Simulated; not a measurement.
C3H5B: molecular dynamics (part 1 of 2)

The run: molecular dynamics of C3H5B, SMILES CB1C=C1. Method and program: RKS r2SCAN-d3bj/6-31G*.

The geometry comes from this level: PBE0-D4/def2-TZVP. Figures and captions count atoms from 1; the log counts them from 0 in places.

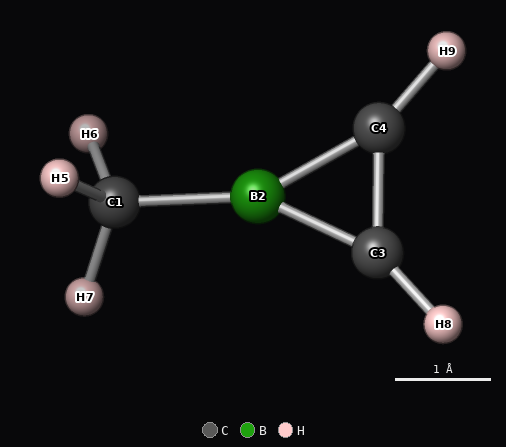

*The starting structure (ball-and-stick view, seen at a tilt; atoms are numbered from 1 in the order of the input).*

Bond lengths as drawn: B–C 1.47 to 1.55 Å, C–C 1.35 Å and C–H 1.08 to 1.10 Å.

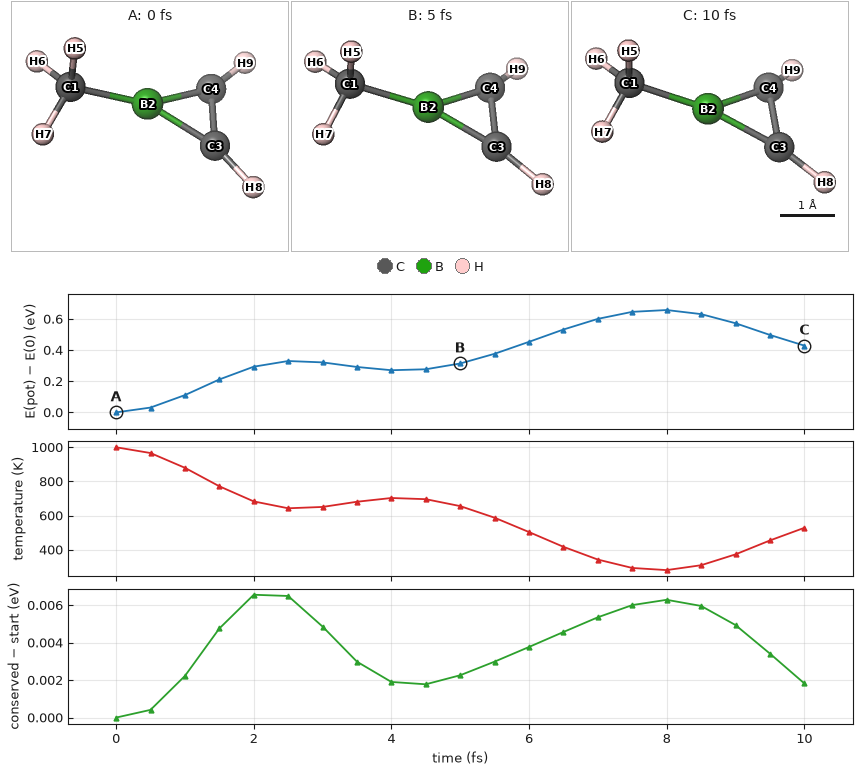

*Frames of the molecular dynamics (ball-and-stick, seen at a tilt) above the curves, on which the letters mark them.*

The trajectory kept here has 21 frames over 10 fs. The temperature starts at 1000 K, ranges from 281 to 1000 K and averages 431 K over the second half. The potential energy ends 0.429 eV above its first value. The conserved quantity stays within 0.0066 eV. After an unweighted best fit of the last frame on the first, the root-mean-square displacement is 0.16 Å.

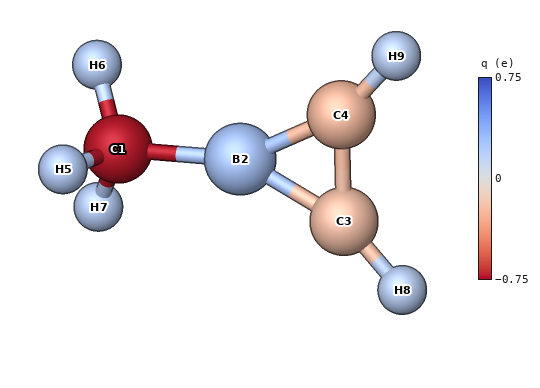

*Mulliken charges, as the colour of each atom (ball-and-stick view, seen at a tilt; atoms are numbered from 1 in the order of the input).*

By element: C −0.72 to −0.19, B +0.24 and H +0.16 to +0.19 e.

The input and output of the run follow.

**Input**
```yaml
crystal:
  periodic: [false, false, false]
  atoms:
    - {symbol: C, position_ang: [0.385914, 1.191634, -0.773533]}
    - {symbol: B, position_ang: [0.006984, -0.062633, 0.056909]}
    - {symbol: C, position_ang: [0.180215, -1.468050, 0.463893]}
    - {symbol: C, position_ang: [-0.841485, -0.789427, 1.017701]}
    - {symbol: H, position_ang: [-0.183578, 1.173975, -1.709848]}
    - {symbol: H, position_ang: [0.127472, 2.123856, -0.266936]}
    - {symbol: H, position_ang: [1.442851, 1.216126, -1.045989]}
    - {symbol: H, position_ang: [0.607392, -2.461377, 0.511940]}
    - {symbol: H, position_ang: [-1.637264, -0.970403, 1.728662]}
basis:
  gaussian: {orbitals: "6-31G*"}
hamiltonian: {xc: {name: r2SCAN}, dispersion: d3bj}
md: {timestep: 0.5 fs, n_steps: 20, ensemble: nve, temperature: 1000, initial_velocities: maxwell_boltzmann, seed: 695}
```

Launch command:
```bash
dft run in.yaml --threads 2 --pin off --events-out ev --progress --plain --max-ram 4352MiB
```

**What the program printed**
```
Warning: the engine holds no damping parameters fitted to this dispersion correction and functional, so the run takes those fitted to r2scan beside the three-body term, which d3bj leaves out (hamiltonian.dispersion, under Limitations)
Functional definition: r2SCAN
  name "r2SCAN"
  cite "Furness, Kaplan, Ning, Perdew & Sun, J. Phys. Chem. Lett. 11, 8208 (2020) doi:10.1021/acs.jpclett.0c02405"
  cite "Furness, Kaplan, Ning, Perdew & Sun, J. Phys. Chem. Lett. 11, 9248 (2020) doi:10.1021/acs.jpclett.0c03077"
  parent r2scan
  parameter k0 = 0.174
  parameter k1 = 0.065
  parameter a1 = 4.9479
  exchange = r2scan_x(k0 = k0, k1 = k1, a1 = a1)
  correlation = r2scan_c
854 factors; their error is unknown
mean field evaluation 1: about -3857.6148 eV, gradient 5.4e1 eV
mean field evaluation 2: about -3856.0941 eV, gradient 5.8e1 eV
mean field evaluation 4: about -3864.7378 eV, gradient 4.2e-1 eV
mean field evaluation 8: about -3864.6828 eV, gradient 3.0e-1 eV
mean field evaluation 16: about -3864.6829 eV, gradient 3.0e-5 eV
mean field -3864.68294652 eV, -142.0244787085 hartree, gradient 2.9e-5 eV, S^2 0.000000; 0 other end points of the search recorded, 0 dependent functions left out
the calculation of the forces begins
reference -3864.68295304 eV, -142.0244789481 hartree; 14, 14 occupied and 56, 56 virtual orbitals, 854 factors
md step     0: t =     0.00 fs  T =  1000.0 K  F+E_penalty+E_count = -3864.72179729 eV  E_kin = 0.904820 eV  conserved = -3863.81697729 eV  (26 SCF iters)
these checks for a lower state are left out or cut short: starts, cluster_reference, orbital_swaps, neighbouring_geometries, increment
854 factors; their error is unknown
mean field -3864.65199493 eV, -142.0233412584 hartree, gradient 1.1e-5 eV, S^2 0.000000; 0 other end points of the search recorded, 0 dependent functions left out
[... from here on the field's lines of each further geometry are left out, up to the last ...]
md step     1: t =     0.50 fs  T =   966.2 K  F+E_penalty+E_count = -3864.69084597 eV  E_kin = 0.874280 eV  conserved = -3863.81656612 eV  (29 SCF iters)
md step     2: t =     1.00 fs  T =   879.7 K  F+E_penalty+E_count = -3864.61074054 eV  E_kin = 0.795986 eV  conserved = -3863.81475443 eV  (29 SCF iters)
md step     3: t =     1.50 fs  T =   771.5 K  F+E_penalty+E_count = -3864.51031151 eV  E_kin = 0.698090 eV  conserved = -3863.81222102 eV  (29 SCF iters)
md step     4: t =     2.00 fs  T =   682.9 K  F+E_penalty+E_count = -3864.42830681 eV  E_kin = 0.617887 eV  conserved = -3863.81041946 eV  (29 SCF iters)
md step     5: t =     2.50 fs  T =   642.6 K  F+E_penalty+E_count = -3864.39194694 eV  E_kin = 0.581462 eV  conserved = -3863.81048542 eV  (29 SCF iters)
md step     6: t =     3.00 fs  T =   650.5 K  F+E_penalty+E_count = -3864.40066519 eV  E_kin = 0.588547 eV  conserved = -3863.81211832 eV  (30 SCF iters)
md step     7: t =     3.50 fs  T =   680.9 K  F+E_penalty+E_count = -3864.43010613 eV  E_kin = 0.616114 eV  conserved = -3863.81399260 eV  (30 SCF iters)
md step     8: t =     4.00 fs  T =   702.8 K  F+E_penalty+E_count = -3864.45100824 eV  E_kin = 0.635933 eV  conserved = -3863.81507488 eV  (30 SCF iters)
md step     9: t =     4.50 fs  T =   695.9 K  F+E_penalty+E_count = -3864.44490795 eV  E_kin = 0.629708 eV  conserved = -3863.81520036 eV  (29 SCF iters)
md step    10: t =     5.00 fs  T =   655.4 K  F+E_penalty+E_count = -3864.40773131 eV  E_kin = 0.593014 eV  conserved = -3863.81471727 eV  (29 SCF iters)
md step    11: t =     5.50 fs  T =   587.3 K  F+E_penalty+E_count = -3864.34542492 eV  E_kin = 0.531434 eV  conserved = -3863.81399046 eV  (29 SCF iters)
md step    12: t =     6.00 fs  T =   503.3 K  F+E_penalty+E_count = -3864.26862539 eV  E_kin = 0.455419 eV  conserved = -3863.81320679 eV  (30 SCF iters)
md step    13: t =     6.50 fs  T =   416.9 K  F+E_penalty+E_count = -3864.18960360 eV  E_kin = 0.377196 eV  conserved = -3863.81240782 eV  (30 SCF iters)
md step    14: t =     7.00 fs  T =   342.2 K  F+E_penalty+E_count = -3864.12122076 eV  E_kin = 0.309599 eV  conserved = -3863.81162169 eV  (30 SCF iters)
md step    15: t =     7.50 fs  T =   293.0 K  F+E_penalty+E_count = -3864.07610374 eV  E_kin = 0.265133 eV  conserved = -3863.81097065 eV  (30 SCF iters)
md step    16: t =     8.00 fs  T =   280.5 K  F+E_penalty+E_count = -3864.06450301 eV  E_kin = 0.253814 eV  conserved = -3863.81068890 eV  (30 SCF iters)
md step    17: t =     8.50 fs  T =   309.1 K  F+E_penalty+E_count = -3864.09065709 eV  E_kin = 0.279640 eV  conserved = -3863.81101718 eV  (46 SCF iters)
md step    18: t =     9.00 fs  T =   372.7 K  F+E_penalty+E_count = -3864.14925949 eV  E_kin = 0.337223 eV  conserved = -3863.81203651 eV  (31 SCF iters)
md step    19: t =     9.50 fs  T =   454.1 K  F+E_penalty+E_count = -3864.22447010 eV  E_kin = 0.410909 eV  conserved = -3863.81356116 eV  (31 SCF iters)
the calculation of the forces begins
reference -3864.25445288 eV, -142.0087318577 hartree; 14, 14 occupied and 56, 56 virtual orbitals, 854 factors
854 factors; their error is unknown
mean field evaluation 192: about -3864.2898 eV, gradient 2.9e0 eV
mean field -3864.25444634 eV, -142.0087316174 hartree, gradient 7.3e-6 eV, S^2 0.000000; 1 other end points of the search recorded, 0 dependent functions left out
the calculation of the forces begins
reference -3864.25445288 eV, -142.0087318577 hartree; 14, 14 occupied and 56, 56 virtual orbitals, 854 factors
md step    20: t =    10.00 fs  T =   528.2 K  F+E_penalty+E_count = -3864.29303857 eV  E_kin = 0.477886 eV  conserved = -3863.81515232 eV  (48 SCF iters)
Total energy: -3864.29304511 eV, -142.0101500960 hartree
Atom 0 at     0.322498     1.252864    -0.757907 Å, force     0.702187    -0.848065     0.163224 eV/Å
Atom 1 at     0.094030    -0.122485     0.004291 Å, force    -1.476251     0.362225     0.040221 eV/Å
Atom 2 at     0.174664    -1.543664     0.497183 Å, force    -1.544086     1.683074    -0.084672 eV/Å
Atom 3 at    -0.848323    -0.747844     0.972972 Å, force     1.374733    -0.203681     1.205661 eV/Å
Atom 4 at    -0.082161     1.253799    -1.778372 Å, force    -0.339343     0.014837     0.186445 eV/Å
Atom 5 at     0.061941     2.176575    -0.213168 Å, force    -0.337016    -0.482548    -0.102307 eV/Å
Atom 6 at     1.384623     1.290861    -0.919441 Å, force     0.990522     0.383126    -0.272492 eV/Å
Atom 7 at     0.419260    -2.554089     0.737941 Å, force     0.722785    -0.687391    -0.066121 eV/Å
Atom 8 at    -1.457022    -0.767208     1.905265 Å, force    -0.093532    -0.221576    -1.069959 eV/Å
Dipole moment:     0.003002    -0.065445     0.106603 e Å
```

**Trajectory as extended XYZ (Å, eV, eV/Å), 21 frames, from step=0 to step=20**
```
9
Properties=species:S:1:pos:R:3:forces:R:3 step=0 time_fs=0.0 energy=-3864.72180 temperature=1000.0
C     0.3859    1.1916   -0.7735   -0.0048   0.0003  -0.0072
B     0.0070   -0.0626    0.0569    0.0785   0.2335  -0.1410
C     0.1802   -1.4681    0.4639    0.3036  -0.2948  -0.1312
C    -0.8415   -0.7894    1.0177   -0.3534   0.1433   0.2247
H    -0.1836    1.1740   -1.7098   -0.0587   0.0123  -0.1134
H     0.1275    2.1239   -0.2669   -0.0297   0.1327   0.0554
H     1.4429    1.2161   -1.0460    0.1404   0.0160  -0.0446
H     0.6074   -2.4614    0.5119    0.0732  -0.1951   0.0182
H    -1.6373   -0.9704    1.7287   -0.1491  -0.0480   0.1390
9
Properties=species:S:1:pos:R:3:forces:R:3 step=1 time_fs=0.5 energy=-3864.69085 temperature=966.2
C     0.3795    1.1967   -0.7721    0.7471  -0.4207  -0.1448
B     0.0126   -0.0676    0.0552   -0.0402   0.3736  -0.1879
C     0.1807   -1.4697    0.4652    0.3001  -0.7377  -0.0497
C    -0.8447   -0.7879    1.0157    0.7193   0.3307  -0.5475
H    -0.1694    1.1747   -1.7147   -0.1958   0.0356  -0.2148
H     0.1316    2.1201   -0.2658   -0.1479   0.4129   0.1895
H     1.4523    1.2154   -1.0449   -0.3049   0.0351   0.0940
H     0.5957   -2.4812    0.5265   -0.0431   0.2220  -0.0171
H    -1.6030   -0.9523    1.7265   -1.0346  -0.2514   0.8783
9
Properties=species:S:1:pos:R:3:forces:R:3 step=2 time_fs=1.0 energy=-3864.61074 temperature=879.7
C     0.3731    1.2017   -0.7707    1.4010  -0.8261  -0.2766
B     0.0182   -0.0726    0.0534   -0.1591   0.5163  -0.2372
C     0.1811   -1.4716    0.4665    0.2640  -1.1449   0.0396
C    -0.8479   -0.7862    1.0137    1.7776   0.4942  -1.3712
H    -0.1557    1.1755   -1.7201   -0.3120   0.0595  -0.2914
H     0.1355    2.1173   -0.2641   -0.2551   0.6702   0.3129
H     1.4611    1.2148   -1.0436   -0.6835   0.0592   0.2122
H     0.5838   -2.5005    0.5409   -0.1317   0.6057  -0.0591
H    -1.5712   -0.9348    1.7265   -1.9012  -0.4342   1.6709
9
Properties=species:S:1:pos:R:3:forces:R:3 step=3 time_fs=1.5 energy=-3864.51031 temperature=771.5
C     0.3671    1.2066   -0.7694    1.9272  -1.1795  -0.3939
B     0.0238   -0.0774    0.0516   -0.2739   0.6607  -0.2911
C     0.1817   -1.4736    0.4677    0.1971  -1.4920   0.1288
C    -0.8506   -0.7845    1.0113    2.6383   0.6000  -2.0720
H    -0.1427    1.1764   -1.7262   -0.4017   0.0840  -0.3306
H     0.1387    2.1161   -0.2618   -0.3436   0.8709   0.4073
H     1.4682    1.2143   -1.0418   -0.9781   0.0870   0.3059
H     0.5717   -2.5183    0.5553   -0.1863   0.9305  -0.1043
H    -1.5439   -0.9183    1.7305   -2.5790  -0.5616   2.3500
9
Properties=species:S:1:pos:R:3:forces:R:3 step=4 time_fs=2.0 energy=-3864.42831 temperature=682.9
C     0.3615    1.2112   -0.7682    2.3126  -1.4473  -0.4880
B     0.0293   -0.0820    0.0497   -0.3807   0.8043  -0.3504
C     0.1823   -1.4760    0.4691    0.1057  -1.7640   0.2104
C    -0.8529   -0.7826    1.0085    3.1226   0.6231  -2.4430
H    -0.1307    1.1775   -1.7331   -0.4631   0.1092  -0.3242
H     0.1411    2.1170   -0.2584   -0.4073   0.9847   0.4558
H     1.4729    1.2140   -1.0392   -1.1827   0.1170   0.3737
H     0.5591   -2.5339    0.5694   -0.2056   1.1812  -0.1492
H    -1.5228   -0.9032    1.7401   -2.9015  -0.6081   2.7149
9
Properties=species:S:1:pos:R:3:forces:R:3 step=5 time_fs=2.5 energy=-3864.39195 temperature=642.6
C     0.3563    1.2155   -0.7670    2.5565  -1.6066  -0.5514
B     0.0347   -0.0865    0.0477   -0.4771   0.9431  -0.4142
C     0.1829   -1.4787    0.4704   -0.0034  -1.9512   0.2790
C    -0.8545   -0.7806    1.0053    3.1466   0.5636  -2.3428
H    -0.1197    1.1789   -1.7408   -0.4973   0.1346  -0.2699
H     0.1425    2.1203   -0.2540   -0.4435   0.9919   0.4473
H     1.4749    1.2140   -1.0358   -1.2977   0.1480   0.4161
H     0.5460   -2.5467    0.5831   -0.1918   1.3500  -0.1908
H    -1.5087   -0.8895    1.7562   -2.7924  -0.5734   2.6267
```

Cost: the run behind this (9 atoms in its input) took 24 s of wall time on 2 threads of Intel Xeon Platinum 8375C. The host was shared, so the time is rough. The program was a development build.
